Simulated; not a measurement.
## fcc Cu(111) / hcp Ru(0001) interface, two mixed layers, 2x2: transmission and 2AR

What does intermixing do to the resistance of the fcc Cu(111) / hcp Ru(0001) interface, two mixed layers, 2x2? Experiment: current-perpendicular-to-plane resistances of sputtered multilayers at 4.2 K give 2AR = 2.2 fΩ m² (J. Bass, CPP magnetoresistance of magnetic multilayers: a critical review, arXiv:1511.07387 (2015), Table 10). Those interfaces are textured, rough and intermixed over some layers.

Program: an electronic-structure code. Level of theory: plane-wave DFT, PBE, PAW files; ballistic transport by layer matching (Landauer), zero bias; PAW set soft_1. Results are calculated unless marked as measured.

### Step 1. Starting point

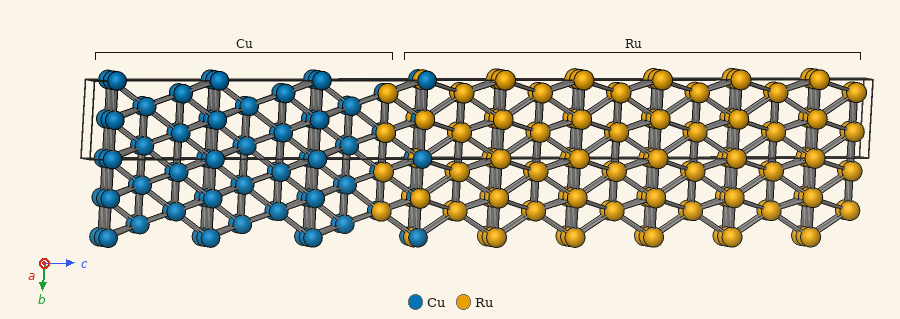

Start, viewed from the side, with the c axis across the page; copper blue, ruthenium orange. 1×2×1 cells are drawn. Some periodic images of atoms are drawn too.

The cell holds 84 atoms: 36 Cu and 48 Ru. Cell: a = 5.262 Å, b = 5.262 Å, c = 44.904 Å, α = 90.0°, β = 90.0°, γ = 120.0°. It derives from Cu and Ru. Regions: Cu, 36 atoms (34 Cu and 2 Ru); Ru, 48 atoms (2 Cu and 46 Ru). The structure's axis is c.

### Step 2. Transmission: mixed layers, first draw

Sputtered interfaces are intermixed. The two layers next to the interface are filled half and half at random in a 2×2 cell. Energies from -0.06 to 0.06 eV in steps of 0.04 eV are too few for the program's thermal sum, so it prints no conductance; for a metal the transmission near the Fermi level serves, at a fraction of the cost.

input.yaml

```yaml
crystal:
  lattice:
    - [5.2619627297, 0.0, 0.0]
    - [-2.6309813649, 4.5569933977, 0.0]
    - [0.0, 0.0, 44.9041155987]
  atoms:
    - { symbol: Cu, position: [0.0, 0.0, 0.0222696737] }
    - { symbol: Cu, position: [0.0, 0.5, 0.0222696737] }
    - { symbol: Cu, position: [0.5, 0.0, 0.0222696737] }
    - { symbol: Cu, position: [0.5, 0.5, 0.0222696737] }
    - { symbol: Cu, position: [0.1666666667, 0.3333333333, 0.0661427587] }
    - { symbol: Cu, position: [0.1666666667, 0.8333333333, 0.0661427587] }
    - { symbol: Cu, position: [0.6666666667, 0.3333333333, 0.0661427587] }
    - { symbol: Cu, position: [0.6666666667, 0.8333333333, 0.0661427587] }
    - { symbol: Cu, position: [0.3333333333, 0.1666666667, 0.1100158438] }
    - { symbol: Cu, position: [0.3333333333, 0.6666666667, 0.1100158438] }
    - { symbol: Cu, position: [0.8333333333, 0.1666666667, 0.1100158438] }
    - { symbol: Cu, position: [0.8333333333, 0.6666666667, 0.1100158438] }
    - { symbol: Cu, position: [0.0, 0.0, 0.1538889288] }
    - { symbol: Cu, position: [0.0, 0.5, 0.1538889288] }
    - { symbol: Cu, position: [0.5, 0.0, 0.1538889288] }
    - { symbol: Cu, position: [0.5, 0.5, 0.1538889288] }
    - { symbol: Cu, position: [0.1666666667, 0.3333333333, 0.1977620139] }
    - { symbol: Cu, position: [0.1666666667, 0.8333333333, 0.1977620139] }
    - { symbol: Cu, position: [0.6666666667, 0.3333333333, 0.1977620139] }
    - { symbol: Cu, position: [0.6666666667, 0.8333333333, 0.1977620139] }
    - { symbol: Cu, position: [0.3333333333, 0.1666666667, 0.241635099] }
    - { symbol: Cu, position: [0.3333333333, 0.6666666667, 0.241635099] }
    - { symbol: Cu, position: [0.8333333333, 0.1666666667, 0.241635099] }
    - { symbol: Cu, position: [0.8333333333, 0.6666666667, 0.241635099] }
    - { symbol: Cu, position: [0.0, 0.0, 0.285508184] }
    - { symbol: Cu, position: [0.0, 0.5, 0.285508184] }
    - { symbol: Cu, position: [0.5, 0.0, 0.285508184] }
    - { symbol: Cu, position: [0.5, 0.5, 0.285508184] }
    - { symbol: Cu, position: [0.1666666667, 0.3333333333, 0.3293812691] }
    - { symbol: Cu, position: [0.1666666667, 0.8333333333, 0.3293812691] }
    - { symbol: Cu, position: [0.6666666667, 0.3333333333, 0.3293812691] }
    - { symbol: Cu, position: [0.6666666667, 0.8333333333, 0.3293812691] }
    - { symbol: Cu, position: [0.3333333333, 0.1666666667, 0.3732543541] }
    - { symbol: Cu, position: [0.3333333333, 0.6666666667, 0.3732543541] }
    - { symbol: Ru, position: [0.8333333333, 0.1666666667, 0.3732543541] }
    - { symbol: Ru, position: [0.8333333333, 0.6666666667, 0.3732543541] }
    - { symbol: Cu, position: [0.0, 0.0, 0.4204051564] }
    - { symbol: Ru, position: [0.0, 0.5, 0.4204051564] }
    - { symbol: Ru, position: [0.5, 0.0, 0.4204051564] }
    - { symbol: Cu, position: [0.5, 0.5, 0.4204051564] }
    - { symbol: Ru, position: [0.3333333333, 0.1666666667, 0.470833676] }
    - { symbol: Ru, position: [0.3333333333, 0.6666666667, 0.470833676] }
    - { symbol: Ru, position: [0.8333333333, 0.1666666667, 0.470833676] }
    - { symbol: Ru, position: [0.8333333333, 0.6666666667, 0.470833676] }
    - { symbol: Ru, position: [0.0, 0.0, 0.5212621955] }
    - { symbol: Ru, position: [0.0, 0.5, 0.5212621955] }
    - { symbol: Ru, position: [0.5, 0.0, 0.5212621955] }
    - { symbol: Ru, position: [0.5, 0.5, 0.5212621955] }
    - { symbol: Ru, position: [0.3333333333, 0.1666666667, 0.571690715] }
    - { symbol: Ru, position: [0.3333333333, 0.6666666667, 0.571690715] }
    - { symbol: Ru, position: [0.8333333333, 0.1666666667, 0.571690715] }
    - { symbol: Ru, position: [0.8333333333, 0.6666666667, 0.571690715] }
    - { symbol: Ru, position: [0.0, 0.0, 0.6221192346] }
    - { symbol: Ru, position: [0.0, 0.5, 0.6221192346] }
    - { symbol: Ru, position: [0.5, 0.0, 0.6221192346] }
    - { symbol: Ru, position: [0.5, 0.5, 0.6221192346] }
    - { symbol: Ru, position: [0.3333333333, 0.1666666667, 0.6725477541] }
    - { symbol: Ru, position: [0.3333333333, 0.6666666667, 0.6725477541] }
    - { symbol: Ru, position: [0.8333333333, 0.1666666667, 0.6725477541] }
    - { symbol: Ru, position: [0.8333333333, 0.6666666667, 0.6725477541] }
    - { symbol: Ru, position: [0.0, 0.0, 0.7229762737] }
    - { symbol: Ru, position: [0.0, 0.5, 0.7229762737] }
    - { symbol: Ru, position: [0.5, 0.0, 0.7229762737] }
    - { symbol: Ru, position: [0.5, 0.5, 0.7229762737] }
    - { symbol: Ru, position: [0.3333333333, 0.1666666667, 0.7734047932] }
    - { symbol: Ru, position: [0.3333333333, 0.6666666667, 0.7734047932] }
    - { symbol: Ru, position: [0.8333333333, 0.1666666667, 0.7734047932] }
    - { symbol: Ru, position: [0.8333333333, 0.6666666667, 0.7734047932] }
    - { symbol: Ru, position: [0.0, 0.0, 0.8238333127] }
    - { symbol: Ru, position: [0.0, 0.5, 0.8238333127] }
    - { symbol: Ru, position: [0.5, 0.0, 0.8238333127] }
    - { symbol: Ru, position: [0.5, 0.5, 0.8238333127] }
    - { symbol: Ru, position: [0.3333333333, 0.1666666667, 0.8742618323] }
    - { symbol: Ru, position: [0.3333333333, 0.6666666667, 0.8742618323] }
    - { symbol: Ru, position: [0.8333333333, 0.1666666667, 0.8742618323] }
    - { symbol: Ru, position: [0.8333333333, 0.6666666667, 0.8742618323] }
    - { symbol: Ru, position: [0.0, 0.0, 0.9246903518] }
    - { symbol: Ru, position: [0.0, 0.5, 0.9246903518] }
    - { symbol: Ru, position: [0.5, 0.0, 0.9246903518] }
    - { symbol: Ru, position: [0.5, 0.5, 0.9246903518] }
    - { symbol: Ru, position: [0.3333333333, 0.1666666667, 0.9751188714] }
    - { symbol: Ru, position: [0.3333333333, 0.6666666667, 0.9751188714] }
    - { symbol: Ru, position: [0.8333333333, 0.1666666667, 0.9751188714] }
    - { symbol: Ru, position: [0.8333333333, 0.6666666667, 0.9751188714] }
kpoints:
  mp_grid: { grid: [5, 5, 1] }
hamiltonian:
  xc: pbe
  pseudopotentials: { kind: paw, paw: { folder: soft_1 } }
scf:
  occupations: { method: fermi_dirac, width: 0.1 }
output:
  transmission:
    leads: [[12, 16], [60, 68]]
    kmesh: [16, 16]
    e_range: [-0.06, 0.06]
    de: 0.04
  write_potential: true
  write_density: true
  volumetric_format: npy
  elf: true
```

The run is started by

```bash
> dft run input.yaml --threads 4 --pin off --max-ram 15360MiB --backend cpu --events-out ev --progress --plain --runs-dir out
```

Numbers of over 12 decimals in the logs are rounded to 6 here.

Output:

```text
Engine: dft, aarch64-unknown-linux-gnu
Pseudopotentials: kind: paw
Pseudopotential: Cu, paw, valence charge 19, recommended cutoff 420 eV (normal), soft_1/Cu.paw
Pseudopotential: Ru, paw, valence charge 16, recommended cutoff 420 eV (normal), soft_1/Ru.paw
Functional definition: PBE
  parameter kappa = 0.804
  parameter beta = 0.066725
  exchange = pbe_x(kappa = kappa, mu = beta*pi^2/3)
  correlation = pbe_c(beta = beta)
Crystal: 84 atoms, lattice volume = 1076.744 Å³
Basis set: ecut = 420 eV, 21073 PW (Γ)
Bands: 872, of which v1, the nominal top of the filled ones, is band 726 counted from 1 (725 counted from 0)
Symmetry: 1 space group operations
Space group: P1 (ITA 1), of the structure as read, at distance tolerance 1.0e-4 Å
k-points: 13 of 25 (time reversal used)
Non-local potential: Cu, projectors of the file, l = 0: 3, l = 1: 2, l = 2: 3, l = 3: 1
Non-local potential: Ru, projectors of the file, l = 0: 3, l = 1: 2, l = 2: 2, l = 3: 1
PAW form: soft (Blöchl's): semilocal exchange-correlation on the pseudo side does not see the compensation charge
PAW one-centre angular grid: Cu, 590 points (default); XC on 64 Gauss nodes
PAW one-centre angular grid: Ru, 590 points (default); XC on 64 Gauss nodes
Initial density: superposition of atomic densities (chi_scale 0.1, normalization cell, long waves of neutral atoms (reshape's long-wave potential 64.23 eV rms, cloud 2.78 Å wide))
Initial wavefunctions: pseudopotential atomic-orbital guess
Functional: x = pbe(κ = 0.804, μ = 0.219515), c = pbe(β = 0.066725)
SCF iter   1: F=—  HF=-520730.085713 eV  |F-HF|=—  |Δ(HF+E_count)|=         —  Δρ=1.60e-1  dr2=1.58e3  ethr=3.10e-3  ⟨swp⟩=4.8  Hψ=33245  notcnv=0  defer=94
preconditioner: auto → Kerker (q_TF=auto, 2.868 Å⁻¹)  [metal: Δε(μ)=0.001 eV  Ē_g=6.643 eV  σ=0.100 eV  W_gap=0.00  n_scr=454 (ndim 8)  ℏωp=31.6 eV  f_vac=0.000  D(μ)=61.48/eV (n_scr^D=614)]
SCF iter   2: F=—  HF=-520690.266864 eV  |F-HF|=—  |Δ(HF+E_count)|=    3.98e1  Δρ=6.39e-2  dr2=5.96e2  ethr=3.10e-3  ⟨swp⟩=2.0  Hψ=19569  notcnv=0  defer=783
SCF iter   3: F=—  HF=-520680.633131 eV  |F-HF|=—  |Δ(HF+E_count)|=    9.63e0  Δρ=6.00e-2  dr2=7.92e2  ethr=3.10e-3  ⟨swp⟩=2.2  Hψ=18957  notcnv=0  defer=774
SCF iter   4: F=—  HF=-520677.166477 eV  |F-HF|=—  |Δ(HF+E_count)|=    3.47e0  Δρ=2.61e-2  dr2=3.00e2  ethr=3.10e-3  ⟨swp⟩=2.0  Hψ=11158  notcnv=0  defer=774
SCF iter   5: F=—  HF=-520677.020341 eV  |F-HF|=—  |Δ(HF+E_count)|=   1.46e-1  Δρ=7.95e-3  dr2=5.54e1  ethr=3.10e-3  ⟨swp⟩=1.5  Hψ=13068  notcnv=0  defer=787
SCF iter   6: F=—  HF=-520676.877545 eV  |F-HF|=—  |Δ(HF+E_count)|=   1.43e-1  Δρ=5.99e-3  dr2=1.23e1  ethr=3.10e-3  ⟨swp⟩=1.0  Hψ=10536  notcnv=0  defer=787
SCF iter   7: F=—  HF=-520676.702232 eV  |F-HF|=—  |Δ(HF+E_count)|=   1.75e-1  Δρ=2.45e-3  dr2=9.16e-1  ethr=8.48e-4  ⟨swp⟩=1.2  Hψ=10560  notcnv=0  defer=800
SCF iter   8: F=—  HF=-520676.729496 eV  |F-HF|=—  |Δ(HF+E_count)|=   2.73e-2  Δρ=1.61e-3  dr2=5.33e-1  ethr=6.31e-5  ⟨swp⟩=1.2  Hψ=13044  notcnv=0  defer=795
SCF iter   9: F=—  HF=-520676.724861 eV  |F-HF|=—  |Δ(HF+E_count)|=   4.63e-3  Δρ=1.43e-3  dr2=1.26e-1  ethr=3.67e-5  ⟨swp⟩=1.0  Hψ=10541  notcnv=0  defer=795
SCF iter  10: F=—  HF=-520676.720958 eV  |F-HF|=—  |Δ(HF+E_count)|=   3.90e-3  Δρ=5.50e-4  dr2=1.67e-2  ethr=8.67e-6  ⟨swp⟩=2.0  Hψ=11247  notcnv=0  defer=795
SCF iter  11: F=—  HF=-520676.721063 eV  |F-HF|=—  |Δ(HF+E_count)|=   1.05e-4  Δρ=3.38e-4  dr2=2.01e-2  ethr=1.15e-6  ⟨swp⟩=2.0  Hψ=13342  notcnv=0  defer=795
SCF iter  12: F=—  HF=-520676.720834 eV  |F-HF|=—  |Δ(HF+E_count)|=   2.29e-4  Δρ=9.88e-5  dr2=2.78e-3  ethr=1.15e-6  ⟨swp⟩=1.0  Hψ=10541  notcnv=0  defer=795
SCF iter  13: F=—  HF=-520676.720800 eV  |F-HF|=—  |Δ(HF+E_count)|=   3.45e-5  Δρ=4.13e-5  dr2=4.32e-4  ethr=1.91e-7  ⟨swp⟩=1.0  Hψ=10541  notcnv=0  defer=795
SCF iter  14: F=—  HF=-520676.720790 eV  |F-HF|=—  |Δ(HF+E_count)|=   9.88e-6  Δρ=1.07e-5  dr2=1.86e-5  ethr=2.98e-8  ⟨swp⟩=1.0  Hψ=10541  notcnv=0  defer=795
SCF iter  15: F=—  HF=-520676.722891 eV  |F-HF|=—  |Δ(HF+E_count)|=   2.10e-3  Δρ=2.71e-5  dr2=5.40e-5  ethr=1.28e-9  ⟨swp⟩=2.0  Hψ=14330  notcnv=0  defer=795
SCF iter  16: F=—  HF=-520676.722890 eV  |F-HF|=—  |Δ(HF+E_count)|=   1.16e-6  Δρ=8.23e-6  dr2=1.35e-6  ethr=1.28e-9  ⟨swp⟩=2.0  Hψ=12959  notcnv=0  defer=795
SCF iter  17: F=—  HF=-520676.722890 eV  |F-HF|=—  |Δ(HF+E_count)|=   1.79e-8  Δρ=1.79e-6  dr2=3.39e-7  ethr=9.28e-11  ⟨swp⟩=2.0  Hψ=14041  notcnv=0  defer=795
SCF iter  18: F=—  HF=-520676.722890 eV  |F-HF|=—  |Δ(HF+E_count)|=   2.27e-9  Δρ=1.49e-6  dr2=1.17e-7  ethr=6.89e-12  ⟨swp⟩=8.0  Hψ=31295  notcnv=0
SCF iter  19: F=-520676.722890 eV  HF=-520676.722890 eV  |F-HF|=1.36e-8  |Δ(HF+E_count)|=   3.38e-9  Δρ=3.93e-7  dr2=1.24e-8  ethr=6.89e-12  ⟨swp⟩=2.0  Hψ=20662  notcnv=0
SCF 1 converged in 19 iterations: F = -520676.722890 eV  dr2 = 1.24e-8
  greatest PAW one-centre occupation: 1.000 electrons in one spin orbital (limit 2), on the Ru atom at site 34 (counted from 0), in its partial waves of l = 0
transmission: 650 of 6500 steps passed
transmission: 1300 of 6500 steps passed
[...]
transmission: 6500 of 6500 steps passed
SCF converged after 19 iterations
Free energy (F): -520676.722890 eV
Harris-Foulkes:  -520676.722890 eV  (|F-HF|=1.36e-8)
Internal energy: -520674.511831 eV  (E = F + TS)
E sigma→0 (E₀):  -520675.617360 eV
Entropy (-TS):   -2.211059 eV (-26.322 meV/atom)
Fermi energy:    20.570505 eV
--- Per-component energies (eV) ---
  E_band       = -15141.084512
  E_kinetic    = 31538.205706
  E_local      = -561027.620275  (includes V_loc(G=0)·N_el)
  E_nonlocal   = 51835.683496
  E_hartree    = 258224.924215
  E_xc         = -10653.504283
  E_vxc        = -13539.537162  (∫ρ·V_xc dr)
  E_paw        = -233401.634612  (= ΣΔE_a)
  E_vpaw       = -40397.791231  (= ΣTr[D̂ρ^β])
  E_aug_tail   = 0.068614  (compensation charges beyond the density's cutoff)
  E_ewald      = -57190.634692
  E_smearing   = -2.211059  (= −TS)
  E_closure    = 0.000000  (closes the sum)
  Σ components = -520676.722890   (vs F -520676.722890, Δ=0.00e0)
--- Band table (eV; the first three rows and the last of 13) ---
  k-point 0: bands = [... 722 lower, 21.1048, 21.1366, 21.1650, 21.1976, 21.2199, 21.2930, 21.3061, 21.3315, ... 142 higher]
  k-point 1: bands = [... 722 lower, 20.7925, 20.8108, 20.8413, 20.8952, 20.9264, 20.9576, 20.9922, 21.0189, ... 142 higher]
  k-point 2: bands = [... 722 lower, 20.2824, 20.3277, 20.3550, 20.3618, 20.3810, 20.4117, 20.4298, 20.4527, ... 142 higher]
  k-point 12: bands = [... 722 lower, 20.4192, 20.4321, 20.4327, 20.4404, 20.4521, 20.4632, 20.5392, 20.5989, ... 142 higher]
--- Transmission ---
  basis      : 211 plane waves across, 50 finite elements along
  points     : 130, standing for a mesh of 16 x 16
  energies   : 4 from -0.060000 to 0.060000 eV about the Fermi level, 0.040000 eV apart; the leads are filled to 0.000000 eV, and channels, transmission and decay are at -0.020000 eV
  crystal 0  : Cu4, at the sites [12, 16], period 1.9701 Å, over 15.76 Å; its Hamiltonian steps by up to 6.6 meV
    offset         : up to 0.0000 Å between an atom of the period and one for which it stands
    channels       : 3.472656e0 a spin
    conductance    : none, the energies end too early or step too widely for 300 K: set another output.transmission.e_range or a lower de, or, where they end at an eighth of basis.ecutwfc, a higher one
  crystal 1  : Ru8, at the sites [60, 68], period 4.5289 Å, over 24.91 Å; its Hamiltonian steps by up to 6.2 meV
    offset         : up to 0.0000 Å between an atom of the period and one for which it stands
    channels       : 5.375000e0 a spin
    conductance    : none, the energies end too early or step too widely for 300 K: set another output.transmission.e_range or a lower de, or, where they end at an eighth of basis.ecutwfc, a higher one
  junction   : crystal 0 to crystal 1, 8.59 to 30.63 Å
    transmission   : 1.509740e0 a spin
    conductance    : none, the energies end too early or step too widely for 300 K: set another output.transmission.e_range or a lower de, or, where they end at an eighth of basis.ecutwfc, a higher one
```

Elapsed: 47 min, on 4 threads of Arm Neoverse V1, shared host; peak memory 9.7 GiB.

Numbers from this step:

```
free energy                                    : -520676.7229 eV
energy at zero smearing                        : -520675.6174 eV
Fermi energy                                   : 20.57 eV
cell area                                      : 23.98 Å²
transmission per spin nearest the Fermi level  : 1.510
open channels per spin nearest the Fermi level : 3.473
open channels per spin, upper lead             : 5.375
step of the lead's potential                   : 6.6 meV
step of the upper lead's potential             : 6.2 meV
```

Per spin. The transmission, zone mean by energy, zero at the Fermi level:

```tsv
energy (eV)	transmission, zone mean
-0.0600	1.53
-0.0200	1.51
0.0200	1.55
0.0600	1.55
```

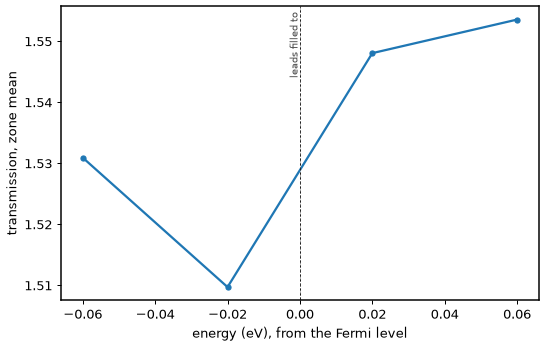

Transmission, zone mean, plotted against energy.

Per spin. Table of open channels, zone mean by energy, zero at the Fermi level:

```tsv
energy (eV)	lead	upper lead
-0.0600	3.48	5.34
-0.0200	3.47	5.38
0.0200	3.48	5.51
0.0600	3.48	5.09
```

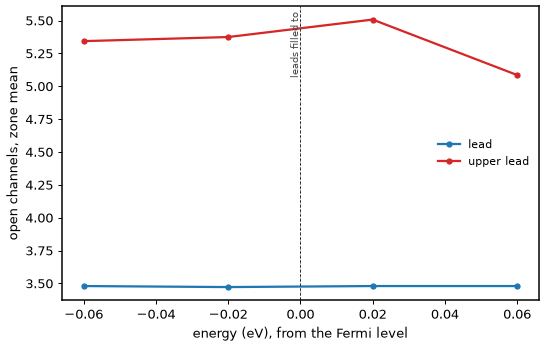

Open channels, zone mean against energy.

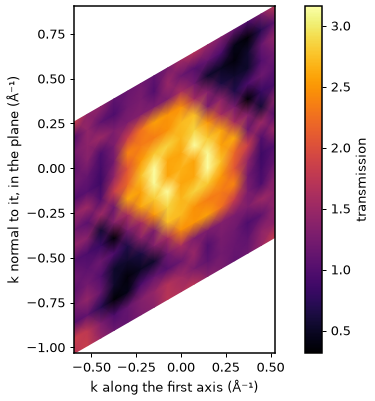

Transmission over k1 and k2. At -0.0200 eV from the Fermi level (the log's summary may quote the solved energy on the other side of it).

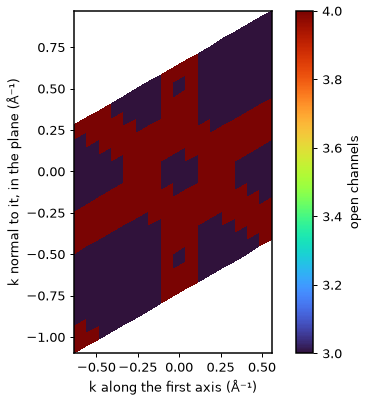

Open channels over k1 and k2. At -0.0200 eV from the Fermi level (the log's summary may quote the solved energy on the other side of it).

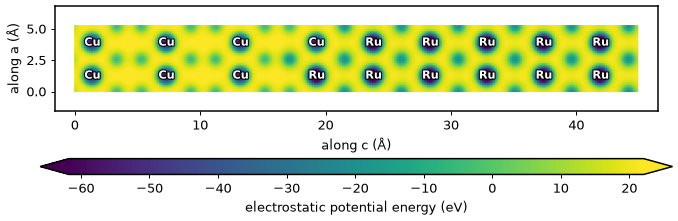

Electrostatic potential energy in the ca plane at fractional y = 0.000, with atoms of Cu and Ru within 0.2 Å of it. With pseudopotentials it is smooth inside the atoms' cores, unlike the true potential. The map starts off the cell's origin, so that atoms lie inside it.

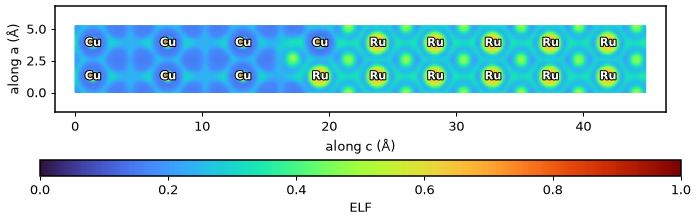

ELF in the ca plane at fractional y = 0.000, with atoms of Cu and Ru within 0.2 Å of it. It is the smooth field of the valence electrons, not physical close to the nuclei. The map starts off the cell's origin, so that atoms lie inside it.

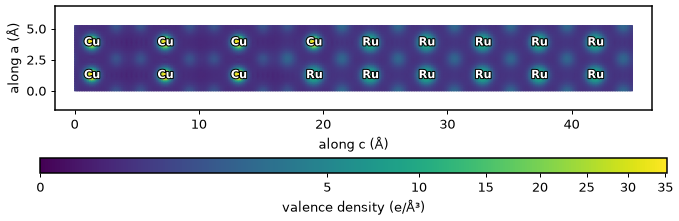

Valence density in the ca plane at fractional y = 0.000, with atoms of Cu and Ru within 0.2 Å of it. It is the smooth field of the valence electrons, not physical close to the nuclei. The map starts off the cell's origin, so that atoms lie inside it. The colour scale is stretched toward low values.

Over the solved energies the transmission per spin lies between 1.51 and 1.55, out of 3.48 channels of the lead on average (up to 3.48).

### Step 3. Resistance: mixed layers, first draw

This step: plane-wave DFT, PBE, PAW files; ballistic transport by layer matching (Landauer), zero bias; specific resistance of one interface, 1/T less the mean of the leads' 1/N; PAW set soft_1.

Numbers from this step:

```yaml
area_resistance: 1.280 fΩ m²
t_over_the_leads_mean_channel_count: 0.3487
twice_the_interface_resistance_2ar_or_2ar_star_for_magnets: 2.560 fΩ m²
```

Twice the interface resistance is 2.56 fΩ m² here, against 2.2 measured.

By hand, with T and the leads' channels N averaged over the energies near the Fermi level: RA = A (h/2e²)(1/T − ½[1/N₁ + 1/N₂]) = 23.98×10⁻²⁰ m² × 12 906 Ω × (1/1.536 − ½[1/3.479 + 1/5.328]) = 1.28 fΩ m².

[end of part 1 of 2]

[Logs are printed without paths, hosts, clocks, repeated set-up lines and the standing remarks that a program may print on its own settings, such as how far it seeks lower states.]

[Hosts, paths, dates, database ids (printed as entryN), source tags and the programs' standing remarks are cut or masked in the printed files.]
